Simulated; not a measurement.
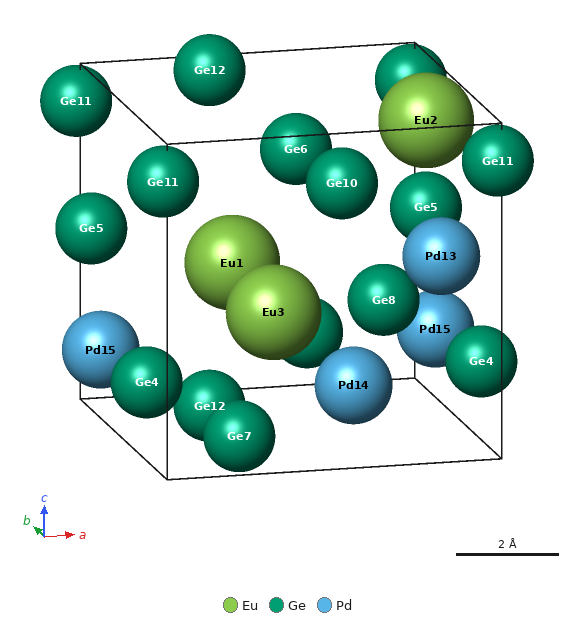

**Figure 1.** The structure as given in the input (spheres-only view of the cell of the calculation, seen slightly off an axis; atoms are numbered from 1 in the order of the input). An atom can appear more than once, as a periodic image.

Density-of-states calculation of EuGe$_{3}$Pd (part 1 of 2)

EuGe$_{3}$Pd (disordered cell, 15 atoms in the cell), computed with DFT PBE, scalar-relativistic, plane waves, PAW, spin-polarised.

The structure derives from a Materials Project entry. It belongs to a series of runs on one base structure; here: the glass on a finer mesh. Figures and captions count atoms from 1; the log counts them from 0 in places.

Input file:
```yaml
crystal:
  lattice:
    - [6.8151851623, 0.0, 0.0]
    - [0.0, 6.8151851623, 0.0]
    - [0.0, 0.0, 6.8151851623]
  atoms:
    - { symbol: Eu, position: [0.3273304513, 0.5096341853, 0.5040035156], spin: 7.47 }
    - { symbol: Eu, position: [-0.0945164532, 0.505929972, 0.8929047413], spin: 7.33 }
    - { symbol: Eu, position: [0.3299957835, 0.0447051203, 0.467892658], spin: 7.35 }
    - { symbol: Ge, position: [-0.0037942317, 0.2203132068, 0.2374898577] }
    - { symbol: Ge, position: [0.9783660265, 0.7887751737, 0.5606488074] }
    - { symbol: Ge, position: [0.5905357837, 0.7907517388, 0.7587569064] }
    - { symbol: Ge, position: [0.2933791493, 0.2987254478, 0.0397188819] }
    - { symbol: Ge, position: [0.7795121666, 0.5109722114, 0.3647915286] }
    - { symbol: Ge, position: [0.6366465328, 0.8410131832, 0.1973844449] }
    - { symbol: Ge, position: [0.5787920641, 0.2162999378, 0.7952373051] }
    - { symbol: Ge, position: [0.9959870955, 0.030136808, 0.8817169348] }
    - { symbol: Ge, position: [0.3124243901, 0.7141974062, 0.029394088] }
    - { symbol: Pd, position: [0.8623031718, 0.1648912739, 0.5729753977] }
    - { symbol: Pd, position: [0.6183856077, 0.2354964632, 0.1860401366] }
    - { symbol: Pd, position: [0.0170351863, 0.8283941822, 0.1874931376] }
basis:
  ecutwfc: 420
kpoints:
  mp_grid: { grid: [2, 2, 2] }
hamiltonian:
  xc: pbe
scf:
  occupations: { method: gaussian, width: 0.05 }
  lower_state_search: "off"
  n_extra_bands: 105
output:
  forces: true
  stress: true
  eigenvalues: true
  populations: true
  hubbard: { sites: [{ species: Eu, l: f }] }
  dos: { projected: true, de: 0.05 }
  bader: true
magnetization:
  spin_polarized: true
checkpoint:
  read: start.run
  write: ck
  compress: false
  write_wavefunctions: false
  write_every: 100000
```

Launched with:
```bash
dft run input.yaml --threads 8 --pin off --max-ram 14336MiB --backend cpu --events-out ev --progress --plain --runs-dir out
```

Log:
```
Warning: checkpoint.read: spin seed differs: saved fb24f7d6107a…, current 6abd227560d8…; the loaded state replaces the seed-built initial guess (but the starting_ns of a DFT+U solve that opens without the state's occupation matrices), so the run may converge into the producing seed's basin, or, where the symmetry group that follows from this deck's starting moments and starting_ns does not hold the saved magnetisation, lose that magnetisation at its first build. Where atoms have moved since the state was saved, this difference can also decide whether moments are moved with them. A self-consistent run of this deck without the state starts from its starting moments and, under a DFT+U term, its starting_ns
Eu: projections on atomic orbitals take those of the free atom [Kr 4d10] 4f7 5s2 5p6 5d0 6s2, of charge +0.00 (hamiltonian.pseudopotentials.projection_atoms); the dataset's partial waves leave at most 1.0e-3 of an orbital's norm unspanned inside its sphere
scf.n_extra_bands = 105 over 116 filled bands (N_el = 231.0): the run solves 221 bands
Engine: dft, aarch64-unknown-linux-gnu
Pseudopotentials: kind: paw
Pseudopotential: Eu, paw, valence charge 17, recommended cutoff 420 eV (normal), Eu.paw
Pseudopotential: Ge, paw, valence charge 14, recommended cutoff 420 eV (normal), Ge.paw
Pseudopotential: Pd, paw, valence charge 18, recommended cutoff 420 eV (normal), Pd.paw
Functional definition: PBE
  parameter kappa = 0.804
  parameter beta = 0.06672455060314922
  exchange = pbe_x(kappa = kappa, mu = beta*pi^2/3)
  correlation = pbe_c(beta = beta)
Crystal: 15 atoms, lattice volume = 316.543 Å³
Basis set: ecut = 420 eV, 6187 PW (Γ), exchange–correlation on 96×96×96 points (8 copies of the dense FFT grid, shifted against one another)
Bands: 221, of which v1, the nominal top of the filled ones, is band 116 counted from 1 (115 counted from 0)
Symmetry: 1 space group operations
Space group: P1 (ITA 1), of the structure as read, at distance tolerance 6.8e-5 Å
Magnetic group: BNS 1.1 (UNI 1), of the structure as read, at distance tolerance 6.8e-5 Å
k-points: 8
Non-local potential: Eu, projectors of the file, l = 0: 3, l = 1: 2, l = 2: 2, l = 3: 3
Non-local potential: Ge, projectors of the file, l = 0: 2, l = 1: 2, l = 2: 3, l = 3: 1
Non-local potential: Pd, projectors of the file, l = 0: 2, l = 1: 2, l = 2: 2, l = 3: 1
PAW form: soft (Blöchl's): semilocal exchange-correlation on the pseudo side does not see the compensation charge
PAW one-centre angular grid: Eu, 590 points (default); XC on 64 Gauss nodes
PAW one-centre angular grid: Ge, 590 points (default); XC on 64 Gauss nodes
PAW one-centre angular grid: Pd, 590 points (default); XC on 64 Gauss nodes
Initial density: read from a saved state, or passed on in memory by an earlier SCF of this step, an earlier step, the calling program or the single point that the run made first
Stability of the state it starts from, as read at its close in the collinear treatment: not read negative (Ritz values of 1 − χ₀K, real part plus size of imaginary part, from 1.1 to 1.4, by its mixing steps under no symmetry); its run was given moments
Starting moments: Σ|m| = 22.15 μB on 3 of 15 sites; this step starts from the density that it was given
Initial wavefunctions: pseudopotential atomic-orbital guess
Functional: x = pbe(κ = 0.804, μ = 0.2195149727645171), c = pbe(β = 0.06672455060314922)
iter 1 solved again at ethr=5.35e-4 eV; its pass at ethr=3.10e-3 eV (dr2=1.24e0 eV) is discarded
SCF iter   1: F=—  HF=-85877.203837 eV  |F-HF|=—  |Δ(HF+E_count)|=         —  Δρ=8.27e-3 (↑8.27e-3 ↓6.85e-3)  dr2=1.23e0  dr2_m=2.92e-2  M=21.115 μB ∫|m|=21.337 μB  β_m=0.30  ethr=5.35e-4  ⟨swp⟩=6.9  Hψ=20793  notcnv=0  defer=1
preconditioner: auto → Kerker (q_TF=auto, 2.589 Å⁻¹)  [metal: Δε(μ)=0.019 eV  Ē_g=24.175 eV  σ=0.050 eV  W_gap=0.21  n_scr=80 (ndim 8)  ℏωp=29.6 eV  f_vac=0.000  D(μ)=11.77/eV (n_scr^D=80)]
spin=Collinear: Kerker preconditioning applied to the charge; magnetization (m = ρ↑ − ρ↓) channel mixes plain (no charge-response kernel on spin).
SCF iter   2: F=—  HF=-85877.113392 eV  |F-HF|=—  |Δ(HF+E_count)|=   9.04e-2  Δρ=7.59e-3 (↑7.59e-3 ↓5.07e-3)  dr2=7.06e-1  dr2_m=3.18e-2  M=21.083 μB ∫|m|=21.303 μB  β_m=0.40  ethr=5.33e-4  ⟨swp⟩=2.1  Hψ=4944  notcnv=0  defer=71
SCF iter   3: F=—  HF=-85877.078643 eV  |F-HF|=—  |Δ(HF+E_count)|=   3.47e-2  Δρ=1.25e-2 (↑1.25e-2 ↓3.61e-3)  dr2=9.07e-1  dr2_m=1.07e-1  M=21.177 μB ∫|m|=21.391 μB  β_m=0.20  ethr=3.06e-4  ⟨swp⟩=2.9  Hψ=5059  notcnv=0  defer=363
SCF iter   4: F=—  HF=-85877.008869 eV  |F-HF|=—  |Δ(HF+E_count)|=   6.98e-2  Δρ=2.78e-3 (↑2.78e-3 ↓2.40e-3)  dr2=1.75e-1  dr2_m=3.25e-3  M=21.190 μB ∫|m|=21.399 μB  β_m=0.38  ethr=3.06e-4  ⟨swp⟩=2.2  Hψ=4457  notcnv=0  defer=643
SCF iter   5: F=—  HF=-85876.996965 eV  |F-HF|=—  |Δ(HF+E_count)|=   1.19e-2  Δρ=1.10e-2 (↑1.10e-2 ↓1.18e-3)  dr2=4.32e-1  dr2_m=8.71e-2  M=20.958 μB ∫|m|=21.180 μB  β_m=0.24  ethr=7.59e-5  ⟨swp⟩=2.8  Hψ=4304  notcnv=0  defer=849  recentre
SCF iter   6: F=—  HF=-85876.978193 eV  |F-HF|=—  |Δ(HF+E_count)|=   1.88e-2  Δρ=1.98e-3 (↑1.98e-3 ↓8.60e-4)  dr2=2.54e-2  dr2_m=2.47e-3  M=21.158 μB ∫|m|=21.369 μB  β_m=0.31  ethr=7.59e-5  ⟨swp⟩=2.1  Hψ=3827  notcnv=0  defer=1098
SCF iter   7: F=—  HF=-85876.976951 eV  |F-HF|=—  |Δ(HF+E_count)|=   1.24e-3  Δρ=1.59e-3 (↑1.59e-3 ↓7.47e-4)  dr2=1.57e-2  dr2_m=1.61e-3  M=21.219 μB ∫|m|=21.424 μB  β_m=0.32  ethr=1.10e-5  ⟨swp⟩=2.7  Hψ=3116  notcnv=0  defer=1128
SCF iter   8: F=—  HF=-85876.976311 eV  |F-HF|=—  |Δ(HF+E_count)|=   6.40e-4  Δρ=9.84e-4 (↑9.84e-4 ↓4.77e-4)  dr2=6.58e-3  dr2_m=6.16e-4  M=21.227 μB ∫|m|=21.431 μB  β_m=0.49  ethr=6.78e-6  ⟨swp⟩=1.4  Hψ=2334  notcnv=0  defer=1128
SCF iter   9: F=—  HF=-85876.976044 eV  |F-HF|=—  |Δ(HF+E_count)|=   2.67e-4  Δρ=3.94e-4 (↑3.94e-4 ↓1.75e-4)  dr2=1.14e-3  dr2_m=1.06e-4  M=21.238 μB ∫|m|=21.440 μB  β_m=0.64  ethr=2.85e-6  ⟨swp⟩=1.9  Hψ=2646  notcnv=0  defer=1128
SCF iter  10: F=—  HF=-85876.976041 eV  |F-HF|=—  |Δ(HF+E_count)|=   2.78e-6  Δρ=1.40e-4 (↑1.40e-4 ↓7.65e-5)  dr2=1.52e-4  dr2_m=1.09e-5  M=21.241 μB ∫|m|=21.441 μB  β_m=0.64  ethr=4.95e-7  ⟨swp⟩=1.9  Hψ=3412  notcnv=0  defer=1128
SCF iter  11: F=—  HF=-85876.976046 eV  |F-HF|=—  |Δ(HF+E_count)|=   4.38e-6  Δρ=9.37e-5 (↑9.37e-5 ↓3.78e-5)  dr2=5.72e-5  dr2_m=5.23e-6  M=21.240 μB ∫|m|=21.440 μB  β_m=0.63  ethr=6.60e-8  ⟨swp⟩=2.0  Hψ=3897  notcnv=0  defer=1128
SCF iter  12: F=—  HF=-85876.975894 eV  |F-HF|=—  |Δ(HF+E_count)|=   1.51e-4  Δρ=7.35e-5 (↑7.35e-5 ↓1.86e-5)  dr2=2.46e-5  dr2_m=3.84e-6  M=21.241 μB ∫|m|=21.441 μB  β_m=0.59  ethr=2.48e-8  ⟨swp⟩=1.4  Hψ=3278  notcnv=0  defer=1249
SCF iter  13: F=—  HF=-85876.975896 eV  |F-HF|=—  |Δ(HF+E_count)|=   1.39e-6  Δρ=1.16e-4 (↑1.16e-4 ↓1.57e-5)  dr2=5.00e-5  dr2_m=9.62e-6  M=21.244 μB ∫|m|=21.444 μB  β_m=0.40  ethr=1.07e-8  ⟨swp⟩=1.9  Hψ=3309  notcnv=0  defer=1249  recentre
SCF iter  14: F=—  HF=-85876.975893 eV  |F-HF|=—  |Δ(HF+E_count)|=   2.35e-6  Δρ=3.21e-5 (↑3.21e-5 ↓9.28e-6)  dr2=5.75e-6  dr2_m=6.89e-7  M=21.242 μB ∫|m|=21.442 μB  β_m=0.43  ethr=1.07e-8  ⟨swp⟩=1.9  Hψ=2736  notcnv=0  defer=1249
SCF iter  15: F=—  HF=-85876.975893 eV  |F-HF|=—  |Δ(HF+E_count)|=   4.91e-8  Δρ=1.98e-5 (↑1.98e-5 ↓5.94e-6)  dr2=2.19e-6  dr2_m=2.56e-7  M=21.243 μB ∫|m|=21.442 μB  β_m=0.40  ethr=2.49e-9  ⟨swp⟩=1.5  Hψ=2233  notcnv=0  defer=1249
SCF iter  16: F=—  HF=-85876.975893 eV  |F-HF|=—  |Δ(HF+E_count)|=   1.21e-8  Δρ=1.25e-5 (↑1.25e-5 ↓3.13e-6)  dr2=7.47e-7  dr2_m=1.13e-7  M=21.243 μB ∫|m|=21.442 μB  β_m=0.47  ethr=9.46e-10  ⟨swp⟩=1.9  Hψ=2899  notcnv=0  defer=1249
SCF iter  17: F=—  HF=-85876.975893 eV  |F-HF|=—  |Δ(HF+E_count)|=  5.24e-10  Δρ=9.24e-6 (↑9.24e-6 ↓2.21e-6)  dr2=3.45e-7  dr2_m=6.08e-8  M=21.243 μB ∫|m|=21.442 μB  β_m=0.74  ethr=3.23e-10  ⟨swp⟩=1.1  Hψ=2202  notcnv=0  defer=1249
SCF iter  18: F=—  HF=-85876.975893 eV  |F-HF|=—  |Δ(HF+E_count)|=   9.01e-9  Δρ=9.18e-6 (↑9.18e-6 ↓9.07e-7)  dr2=3.10e-7  dr2_m=6.06e-8  M=21.243 μB ∫|m|=21.442 μB  β_m=0.62  ethr=1.49e-10  ⟨swp⟩=1.9  Hψ=3050  notcnv=0  defer=1249
SCF iter  19: F=-85876.975893 eV  HF=-85876.975893 eV  |F-HF|=4.56e-8  |Δ(HF+E_count)|=   1.47e-8  Δρ=3.22e-6 (↑3.22e-6 ↓8.85e-7)  dr2=4.62e-8  dr2_m=7.19e-9  M=21.243 μB ∫|m|=21.442 μB  ethr=4.33e-11  ⟨swp⟩=9.8  Hψ=20053  notcnv=0
SCF 1 converged in 19 iterations: F = -85876.975893 eV  dr2 = 4.62e-8
  greatest PAW one-centre occupation: 1.000 electrons in one spin orbital (limit 2), on the Eu atom at site 2 (counted from 0), in its partial waves of l = 0
```

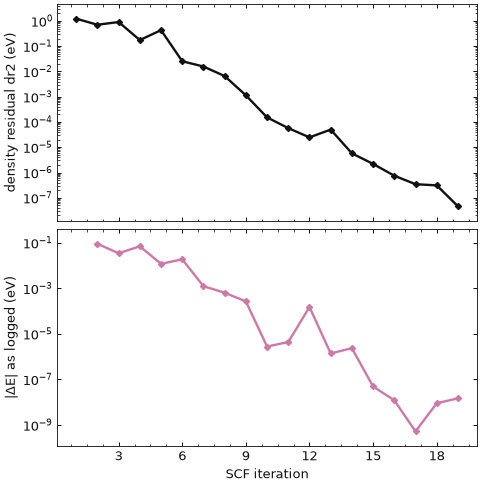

**Figure 2.** Convergence of the self-consistent field: density residual dr2 and size of the energy change against the SCF iteration. The residual falls unevenly and jumps up by a factor of two or more 2 times on the way down.

```
SCF converged after 19 iterations
Magnetization: 21.2431 μB (126.1215 up, 104.8785 down)
Absolute magnetization: 21.4469 μB (∫|ρ↑−ρ↓|, with the PAW one-centre terms)
Spin contamination: 0.1713 ħ² per cell (⟨S²⟩ above its minimum at these occupations)
Per-site moments (μB) at R_I (Å): [(6.804704549669562, 1.266331779189782), (6.658398623596611, 1.2436698087540803), (6.715550964117889, 1.242500478732959), (0.0035071054469185906, 1.0273700038784659), (0.026717422697105083, 1.0605215810654949), (-0.005740963968920764, 1.1119641362778734), (-0.004952361111973981, 1.0176503901466332), (-0.0017577431861493691, 1.0283260348415444), (0.006863386428507296, 1.0703224250100227), (0.0033526817788778083, 1.0230133031663675), (0.006301969736879189, 1.0188708130530448), (0.01167449605638604, 0.9950881201490535), (0.028482086451063014, 1.0188708130530448), (0.01572862105941417, 1.0176503901466332), (0.022354224938105002, 0.9950881201490535)]
Free energy (F): -85876.975893 eV
Harris-Foulkes:  -85876.975893 eV  (|F-HF|=4.56e-8)
Internal energy: -85876.961618 eV  (E = F + TS)
E sigma→0 (E₀):  -85876.968756 eV
Entropy (-TS):   -0.014275 eV (-0.952 meV/atom)
Fermi energy:    12.350292 eV
--- Per-component energies (eV) ---
  E_band       = -1677.707282
  E_kinetic    = 3614.414719
  E_local      = -33567.092176  (includes V_loc(G=0)·N_el)
  E_nonlocal   = 5795.706823
  E_hartree    = 14370.778424
  E_xc         = -1729.117391
  E_vxc        = -1839.266041  (∫ρ·V_xc dr)
  E_paw        = -48564.251749  (= ΣΔE_a)
  E_vpaw       = -4423.024069  (= ΣTr[D̂ρ^β])
  E_aug_tail   = 0.003469  (compensation charges beyond the density's cutoff)
  E_ewald      = -25797.403736
  E_smearing   = -0.014275  (= −TS)
  E_closure    = -0.000000  (closes the sum)
  Σ components = -85876.975893   (vs F -85876.975893, Δ=0.00e0)
--- Forces (eV/Å), atoms counted from 1 ---
  atom   1  Eu     0.08937690     0.39014045    -0.22861168
  atom   2  Eu    -0.07106882     0.04101298     0.09167722
  atom   3  Eu     0.16953674    -0.76316517     0.27882970
  atom   4  Ge    -0.21923947    -0.19019129     0.41036515
  atom   5  Ge    -0.23077023     0.14861320    -0.21740802
  atom   6  Ge    -0.24133011     0.68263699     0.04334097
  atom   7  Ge     0.33797901     0.69899163    -0.54867125
  atom   8  Ge     0.19007236     0.47236700     0.49470284
  atom   9  Ge     0.03979561     0.19791117    -0.15691267
  atom  10  Ge    -0.15209792    -0.70991439     0.53012275
  atom  11  Ge     0.09807817     0.08891756     0.09024612
  atom  12  Ge     0.44744221    -0.55098873    -0.55225391
  atom  13  Pd    -0.06470021    -0.01841298    -0.47492223
  atom  14  Pd     0.08955511    -0.45144434    -0.37750206
  atom  15  Pd    -0.48262231    -0.03645754     0.61697795
  max |Σ_I F_I| component: 1.91e-5 eV/Å
--- Stress (GPa, compression-positive) ---
        2.986566       0.026489      -0.878572
        0.026489       1.574646       0.641776
       -0.878572       0.641776       1.661733
  P = ⅓ Tr σ = 2.0743 GPa (20.743 kbar)
--- Band table (eV; the first three rows and the last of 16) ---
  k-point 0 ↑: bands = ["-72.6882", "-72.5188", "-72.4594", "-38.5452", "-38.4367", "-38.4071", "-38.3458", "-38.3254", "-38.2356", "-38.2142", "-38.1748", "-38.0521", "-29.1052", "-28.8674", "-28.8266", "-12.5331", "-12.5190", "-12.4566", "-12.4428", "-12.4389", "-12.3514", "-12.3342", "-12.3132", "-12.3020", "-12.2816", "-12.2667", "-12.2618", "-12.2511", "-12.2463", "-12.2429", "-12.2328", "-12.2266", "-12.2239", "-12.2211", "-12.2116", "-12.2077", "-12.2046", "-12.1983", "-12.1969", "-12.1878",
      "-12.1856", "-12.1843", "-12.1761", "-12.1687", "-12.1647", "-12.1540", "-12.1512", "-12.1469", "-12.1336", "-12.1314", "-12.0922", "-12.0847", "-12.0812", "-12.0633", "-12.0550", "-11.9368", "-11.9316", "-11.9033", "-11.8756", "-11.8645", "-8.3585", "-7.8881", "-7.8535", "-7.6594", "-7.6350", "-7.6181", "-7.6157", "-7.5732", "-7.4084", "0.6954", "2.5196", "2.6829", "3.0830", "3.7149", "4.3206", "4.8524", "5.3494", "5.6363", "7.0423", "7.7299",
      "7.8059", "7.9503", "8.2121", "8.4082", "8.5423", "8.5956", "8.6812", "8.7068", "8.8641", "8.9958", "9.0077", "9.2092", "9.2567", "9.4510", "9.5747", "9.7104", "9.8206", "9.9615", "10.0883", "10.4001", "10.5146", "10.7890", "10.9303", "10.9859", "11.2487", "11.7774", "11.8024", "11.8139", "11.8576", "11.8981", "11.9060", "11.9423", "11.9522", "11.9621", "11.9740", "11.9847", "11.9945", "12.0019", "12.0135", "12.0217",
      "12.0273", "12.0362", "12.0561", "12.0690", "12.0825", "12.1511", "12.2913", "12.8047", "13.2534", "13.5390", "13.9660", "14.2929", "14.5406", "14.7314", "14.9998", "15.0720", "15.1292", "15.2847", "15.5242", "15.6944", "15.8481", "15.9177", "16.2180", "16.2964", "16.4811", "16.6125", "16.8982", "17.0674", "17.3380", "17.4943", "17.6641", "17.7905", "17.9781", "18.3277", "18.3863", "18.6995", "18.9250", "19.1229", "19.2371", "19.4615",
      "19.9320", "19.9781", "20.1668", "20.6285", "20.7043", "20.9764", "21.1308", "21.4600", "21.6420", "21.8417", "21.9670", "22.2914", "22.5890", "22.7427", "22.9944", "23.4744", "23.6779", "23.7681", "23.9990", "24.0617", "24.2960", "24.4869", "24.5530", "24.7904", "24.8155", "25.2046", "25.3342", "25.6476", "25.7368", "25.8595", "26.1785", "26.5783", "26.7382", "27.2063", "27.2910", "27.4193", "28.0397", "28.1246", "28.2358", "28.4385",
      "28.7246", "28.8232", "29.0581", "29.1985", "29.3977", "29.7542", "29.8994", "30.1429", "30.3262", "30.5330", "30.6594", "30.7385", "30.9950", "31.0279", "31.2369", "31.4082", "31.5742", "31.7211", "31.9407", "32.0619", "32.1930"]
```

The PBE single point behind this (15 atoms in its input) took 40 s on 8 threads of Arm Neoverse V1, with a peak memory of 2.5 GiB. The host was shared with other jobs. The program was a development build.
